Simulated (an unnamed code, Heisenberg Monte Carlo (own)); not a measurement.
**BaMn2Bi2: checking a spin model with pencil and paper**

Given the computed couplings of BaMn2Bi2, work out by hand what they imply, and check the program's own numbers.

Program: the unnamed code. Level of theory: PBEsol; plane-wave spin-polarised DFT, collinear, PAW, exchange couplings from one run's states; PAW set soft_1. Results are calculated unless marked as measured.

Experimental background.

For BaMn2Bi2, ThCr2Si2-type tetragonal (single crystal of about 100 mg), “Magnetic structure and spin excitations in BaMn2Bi2” (2013, arxiv:1310.7317) gives, by single-crystal neutron diffraction: ordering temperature (Neel temperature from (101) magnetic reflection) 387.2 ± 0.4 K.

In doubt: couplings from runs with rigid moments are approximate, which bears on exchange couplings and what follows from them.

### Step 1. Starting point

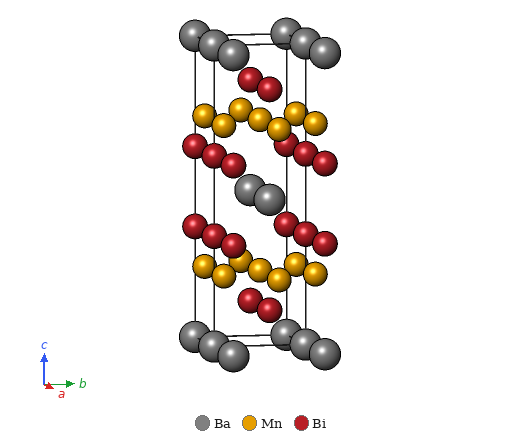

The cell as given, slightly off an axis (barium grey, manganese orange, bismuth red). 2×1×1 cells are drawn. This picture shows the conventional cell, with its axes. Some periodic images of atoms are drawn too.

### Step 2. What the run gave

File input.yaml:

```yaml
crystal:
  lattice:
    - [-2.2462852742, 2.2462852742, 7.2781801451]
    - [2.2462852742, -2.2462852742, 7.2781801451]
    - [2.2462852742, 2.2462852742, -7.2781801451]
  atoms:
    - { symbol: Ba, position: [0.0, 0.0, 0.0] }
    - { symbol: Mn, position: [0.25, 0.75, 0.5], spin: 3.9 }
    - { symbol: Mn, position: [0.75, 0.25, 0.5], spin: -3.9 }
    - { symbol: Bi, position: [0.366788, 0.366788, 0.0] }
    - { symbol: Bi, position: [0.633212, 0.633212, 0.0] }
magnetization:
  spin_polarized: true
kpoints:
  mp_grid: { grid: [12, 12, 12] }
  band_path:
    path:
      - [0.0, 0.0, 0.0]
      - [0.0, 0.0, 0.5]
      - [0.25, 0.25, 0.25]
      - [0.0, 0.5, 0.0]
      - [0.0, 0.0, 0.0]
      - [0.5, 0.5, -0.5]
      - [0.2738135546, 0.7261864454, -0.2738135546]
    npoints: 11
hamiltonian:
  xc: pbesol
  pseudopotentials: { kind: paw, paw: { folder: soft_1 }, xc_functional: pbe }
scf:
  occupations: { method: fermi_dirac, width: 0.1 }
  lower_state_search: "off"
output:
  write_bands: true
  eigenstates:
    nscf_kmesh: { grid: [12, 12, 12] }
    top_band: c70
    exchange_couplings: { magnetic: [{ species: Mn }] }
checkpoint:
  read: ground.run
```

Run with:

```console
$ dft run input.yaml --threads 4 --pin off --max-ram 8192MiB --backend cpu --events-out ev --progress --plain --runs-dir out
```

Numbers of over 12 decimals in the logs are rounded to 6 here.

What it wrote:

```text
[...]
k-point 0 ↑: bands = [... 31 lower, 8.6286, 9.9265, 9.9265, 10.1733, 10.5618, 10.6878, 11.2817, 11.2976, ... 8 higher]
  k-point 1 ↑: bands = [... 31 lower, 8.5891, 9.5246, 9.6263, 10.1657, 10.7673, 10.7767, 11.2964, 11.4932, ... 8 higher]
  k-point 2 ↑: bands = [... 31 lower, 8.4358, 9.0294, 9.1714, 10.1424, 10.7986, 10.9649, 11.3145, 11.4725, ... 8 higher]
  k-point 162 ↓: bands = [... 31 lower, 8.7059, 8.7059, 9.9230, 9.9230, 10.3574, 10.4391, 11.2985, 11.4622, ... 8 higher]
[key lines of the parts left out:]
SCF converged after 3 iterations
Magnetization: 0.0000 μB (35.0000 up, 35.0000 down)
Free energy (F): -38089.838408 eV
Fermi energy:    10.248438 eV
```

Elapsed: 5.7 min, on 4 threads of Arm Neoverse V2, shared host; peak memory 2.8 GiB.

No rotation is typed; constrained moments failed or did not fit here, and the run fell back to rigid ones.

This run about the antiferromagnetic state, at rigid moments, gave the couplings below. The convention is E = −Σ J_ij e_i·e_j over ordered pairs of unit vectors, so every pair counts twice and J > 0 favours parallel moments. The Mn atoms that carry the moments see the same couplings, so one of them stands for all; s is +1 for neighbours whose moment is parallel in this state and −1 for opposed ones.

```
distance (Å)  neighbours z   s  J (meV)
        3.18             4  -1    -35.1
        4.49             4  +1    -9.09
        6.35             4  +1    0.544
        7.10             8  -1    0.887
        7.28             2  -1    -3.39
```

Shells beyond 7.28 Å are left out: from this cut on the running sum stays, over the next shells, within 2.5 % of the sum out to 11.6 Å, so closeness to the program's value is partly built in; the exercise shows the formula.

### Step 3. Mean-field temperature

Replace the neighbours of one spin by their thermal mean, ⟨e_j⟩ = s_j m ẑ. Since each pair enters the energy twice, the spin feels E = −h e_z with h = 2 J₀ m and J₀ = Σ z s J. A classical unit vector in this field has m = L(h/k_BT), and the Langevin function starts as L(x) ≈ x/3. A solution with m ≠ 0 first appears where 2 J₀/(3 k_BT) = 1.

| distance (Å) | z × s × J | term (meV) | running J₀ (meV) | 2 J₀/3k_B (K) |
| --- | --- | --- | --- | --- |
| 3.18 | 4 × (-1) × (-35.1) | 140 | 140 | 1086 |
| 4.49 | 4 × (+1) × (-9.09) | -36.4 | 104 | 805 |
| 6.35 | 4 × (+1) × (0.544) | 2.18 | 106 | 822 |
| 7.10 | 8 × (-1) × (0.887) | -7.10 | 99.1 | 767 |
| 7.28 | 2 × (-1) × (-3.39) | 6.78 | 106 | 819 |

With k_B = 0.08617 meV/K: T = 2 × 105.9 / (3 × 0.08617) = 819 K. The program, summing all shells, gives 831 K.

### Step 4. A check against total energies

The energy of a collinear order is −Σ z s J a spin, with the signs s of that order. Summed by program over every pair out to 11.6 Å, against the free energies of self-consistent runs at a smearing of 0.1 eV (meV a magnetic atom, above «antiferro +−»; q in fractions of the reciprocal vectors of the smallest cell):

| typed order | from the couplings | self-consistent | largest moment (μB) |
| --- | --- | --- | --- |
| antiferro q=(0,0,1/2) +−+− | 73.2 | 102 | 3.88 |
| antiferro q=(0,1/2,0) +−+− | 110 | 119 | 3.87 |
| ferro ++ | 275 | 239 | 3.87 |

### Step 5. Results

```
J₀ from the table                     : 106 meV
mean-field temperature by hand        : 819 K
mean-field temperature of the program : 831 K
```

**Reading.** The table gives J₀ = 106 meV and a mean-field temperature of 819 K, 1.4 % from the program's value. Summed by distance, the neighbours at 3.18 Å support the order most, with 140 meV. The negative terms, 2 of 5, work against the order and lower J₀ by 43.5 meV together. The couplings miss the energies of the other orders by up to 28 %; leaving out the last 1 Å of pairs moves the sums by up to 2.01 meV. Fluctuations lower the estimate: 331 K by Tyablikov, 379 K by Monte Carlo (own code), smoothed heat-capacity peak and 417 K by its susceptibility peak, against 831 K in mean field.

What this leaves open: The temperatures are classical; quantum spins would order higher, so which level comes nearest to experiment can rest on a cancellation. On simple test lattices, Monte Carlo cells of this size put the heat-capacity peak about 5 % under the transition. In sibling runs with other settings (strain; 6 of 6 at rigid moments) the mean-field temperature, where this order stays the lowest by its couplings, runs from 698 to 900 K. This exercise is set only for crystals whose listed pairs give the program's mean-field value within 4 %, so that agreement is no test of the method. Temperatures are for classical spins of fixed length. Couplings at rigid moments can miss size and sign. The cell is a computed entry of a database, at its computed volume; whether it is the phase that this substance takes at low temperature was not checked, so the results belong to this structure alone. The program's own search for lower states was off in the run that this rests on.

Computed beside measured:

| quantity | measured | mean field, by hand | Tyablikov | Monte Carlo (own code), smoothed heat-capacity peak | its susceptibility peak |
| --- | --- | --- | --- | --- | --- |
| ordering temperature (K) | 387.2 | 819 (+111.6 %) | 331 (-14.5 %) | 379 (-2.1 %) | 417 (+7.8 %) |

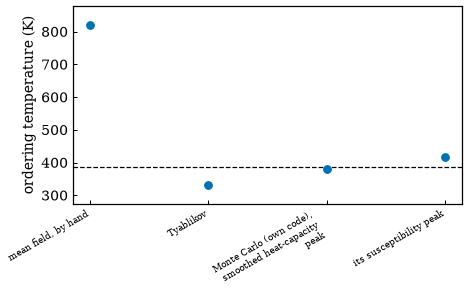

The ordering temperature by level; the dashed line is the measured value.

Measured values from arxiv:1310.7317 (2013).

How well it matches: For the ordering temperature, of the levels listed nearest comes Monte Carlo (own code), smoothed heat-capacity peak (-2.1 %) and farthest mean field, by hand (+111.6 %). No cell relaxation is part of this session.

[Logs and program files are shortened in this print: banners, set-up blocks, solver, clock and traceback lines can be left out without a mark of their own.]

[Logs are printed without paths, hosts, clocks, repeated set-up lines and the standing remarks that a program may print on its own settings, such as how far it seeks lower states.]

[Hosts, paths, dates, database ids (printed as entryN), source tags and the programs' standing remarks are cut or masked in the printed files.]

[Where a cell is said to come from a database of computed structures, the database is the Materials Project.]
